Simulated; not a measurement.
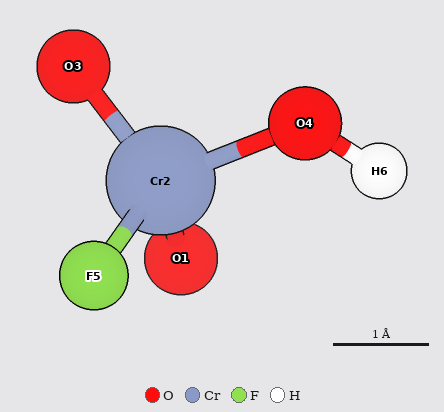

Fig. 1: The structure as given in the input (ball-and-stick view, seen at a tilt; atoms are numbered from 1 in the order of the input). Sticks mark near contacts. Bond lengths as drawn: Cr–F 1.71 Å, Cr–O 1.54 to 1.73 Å and H–O 0.97 Å.

# Run report: CrHO3F, single-point calculation

System: CrHO3F.
Method: RKS SPW92 (LDA)/def2-TZVPP.

The geometry comes from this level: PBE0-D4/def2-TZVP.

### Output
```
Functional definition: SPW92
  name "SPW92"
  cite "Dirac, Proc. Camb. Phil. Soc. 26, 376 (1930) doi:10.1017/S0305004100016108"
  cite "Slater, Phys. Rev. 81, 385 (1951) doi:10.1103/PhysRev.81.385"
  cite "Perdew & Wang, Phys. Rev. B 45, 13244 (1992) doi:10.1103/PhysRevB.45.13244"
  exchange = slater_x
  correlation = pw_c
1087 factors; their error is unknown
mean field evaluation 1: about -37165.5125 eV, gradient 1.1e2 eV
mean field evaluation 2: about -36682.9020 eV, gradient 5.8e2 eV
mean field evaluation 4: about -37149.0600 eV, gradient 1.5e2 eV
mean field evaluation 8: about -37182.8567 eV, gradient 3.8e0 eV
mean field evaluation 16: about -37182.8693 eV, gradient 5.4e-3 eV
mean field -37182.86930943 eV, -1366.4452436676 hartree, gradient 2.4e-5 eV, S^2 0.000000; 0 other end points of the search recorded, 0 dependent functions left out
reference -37182.86935620 eV, -1366.4452453864 hartree; 29, 29 occupied and 173, 173 virtual orbitals, 1087 factors
Total energy: -37182.86935620 eV, -1366.4452453864 hartree
```

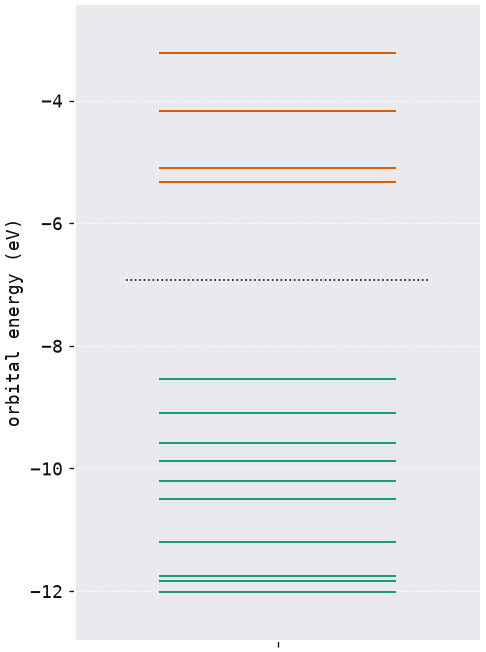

Fig. 2: Orbital energies near the frontier; the dotted line parts filled from empty levels, and levels within 0.02 eV of each other stand side by side. Highest filled −8.54 eV, lowest empty −5.32 eV, 3.22 eV apart.

This output came from the following input.

### The input
```yaml
crystal:
  periodic: [false, false, false]
  atoms:
    - {symbol: O, position_ang: [-0.181290, -1.579925, -0.331215]}
    - {symbol: Cr, position_ang: [0.372744, -0.190252, 0.039112]}
    - {symbol: O, position_ang: [1.187872, -0.283864, 1.341441]}
    - {symbol: O, position_ang: [-0.936545, 0.912871, 0.293145]}
    - {symbol: F, position_ang: [1.362816, 0.380573, -1.233101]}
    - {symbol: H, position_ang: [-1.763396, 0.696496, -0.155681]}
basis:
  gaussian: {orbitals: def2-TZVPP}
hamiltonian: {xc: lda}
output: {orbitals: {seedname: orbitals}}
```

Launched with:
```bash
dft run in.yaml --threads 4 --pin off --events-out ev --progress --plain --max-ram 10444MiB
```

### Summary

- outcome: converged
- total energy: −37182.8694 eV
- SCF solution under orbital rotations: stable
- HOMO: −8.54 eV
- LUMO: −5.32 eV
- hardware: 4 threads of Intel Xeon @ 2.80GHz, 23 GiB of memory available, shared host
- wall time: 1.1 s (CPU time 3.6 s)
- peak memory: 0.26 GiB
